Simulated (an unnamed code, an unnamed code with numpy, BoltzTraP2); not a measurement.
# AlN: |S| of electrons against n = N_ionised, fitted and tested on a withheld row

System: AlN, 2 Al and 2 N in the cell, space group P6_3/mmc. Cell as run: a = 3.276, b = 3.276, c = 4.102 Å, angles 90.0, 90.0, 120.0°, 4 atoms. From the study “AlN: polar coupling, polarons and model mobilities”.

Method: DFT LDA, scalar-relativistic, plane waves, PAW (unnamed code). Settings shared by all rows: cutoff 420 eV. The relaxation-time mobilities include in-scattering, computed again from the inputs after a first pass without it. The continuum model cannot tell whether a carrier traps itself on a few atoms, as holes do in many halides and oxides. Two models stand side by side: the polaron model dresses the carrier and counts polar modes alone, while the relaxation-time model keeps the bare mass and adds acoustic and impurity scattering, so their mobilities need not agree. Hellwarth's formula also reads low where kT is well under the phonon energy, by about 3kT/2ħω. These are closed-form models on parabolic, isotropic bands, good for trends.

Parabolic valleys; elastic rates added, polar scattering with in-scattering (Rode's ladder).

The table, with one value held back:

```csv
n = N_ionised (cm⁻³),|S| of electrons (μV/K)
1.000e15,922
1.000e16,725
1.000e17,?
1.000e18,346
1.000e19,152
1.000e20,39
```

What |S| of electrons should the row at n = N_ionised = 1.000e17 cm⁻³ hold? Fit a suitable law to the other rows.

**Law.** For a non-degenerate semiconductor the Seebeck coefficient moves by (k/e) ln 10 = 198 μV/K for each decade of carriers, a straight line in log10 n. Only rows with |S| over 200 μV/K (a picked bound, near the onset of degeneracy) and past any maximum of |S| are used. In symbols, S = c0 + c1 log10 n, with |S| of electrons in μV/K.

**Fit.** Least squares on 3 rows: the means are 16.3333 for log10 n and 664.333 for the value; the sums about the means are Sxx = 4.66667 and Sxy = -894.333. So c1 = Sxy/Sxx = -191.64 and c0 = 664.333 − c1 × 16.3333 = 3794.5.

```csv
n = N_ionised (cm⁻³),log10 n,computed,fit,computed − fit
1.000e15,15,922,919.9,2.1
1.000e16,16,725,728.3,-3.3
1.000e18,18,346,345.0,1.0
```

The slope is -192 μV/K a decade, 97 % of the non-degenerate 198.

**Prediction.** At n = N_ionised = 1.000e17 cm⁻³, log10 n = 17, so the law predicts 536.6 μV/K. The computed value is 533 μV/K, 3.6 below the prediction (0.7 % of it). The row lies between fitted rows, so this is an interpolation.

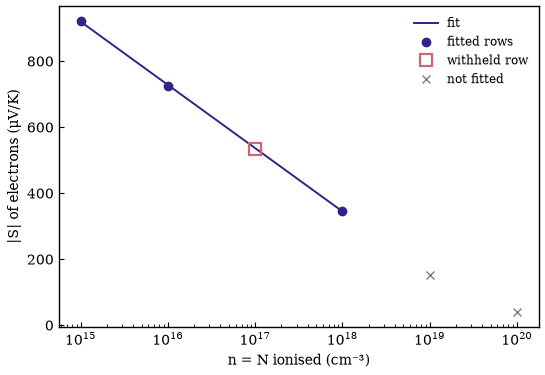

The rows, the fitted law and the withheld row.

Measured cost of this study's runs, whether or not they are used above (LDA, AlN, 4 atoms), all on 2 threads of Arm Neoverse V2, shared host:

| program | run | k-mesh | cutoff | dense mesh | runs | wall time |
| --- | --- | --- | --- | --- | --- | --- |
| unnamed code | SCF | 6×6×4 | 420 eV | – | 2 | 0.42 to 1.2 s each |
| unnamed code | cell relaxation | 9×9×6 | 420 eV | – | 3 | 1.4 to 4.7 s each |
| unnamed code | SCF, dense-mesh levels and bands, from a saved state | 9×9×6 | 420 eV | 24×24×14 | 1 | 4.9 s |
| unnamed code | SCF and states at listed k-points, from a saved state | 9×9×6 | 420 eV | – | 1 | 2.2 s |
| BoltzTraP2 | BoltzTraP2 interpolation and integration | – | – | 24×24×14 | 1 | 5.5 s |
| unnamed code | SCF and states at listed k-points | 6×6×4 | 420 eV | – | 4 | 0.6 to 0.62 s each |
| unnamed code | relaxation of atoms and states at listed k-points | 6×6×4 | 420 eV | – | 2 | 2.5 to 3 s each |
| unnamed code | DFPT phonons | 9×9×6 | 420 eV | – | 1 | 32 s |

[Launcher and loader lines and one remark on files are left out of these logs.]

[Logs are printed without paths, hosts, clocks, repeated set-up lines and the standing remarks that a program may print on its own settings, such as how far it seeks lower states.]

[Hosts, paths, dates, database ids (printed as entryN), source tags and the programs' standing remarks are cut or masked in the printed files.]
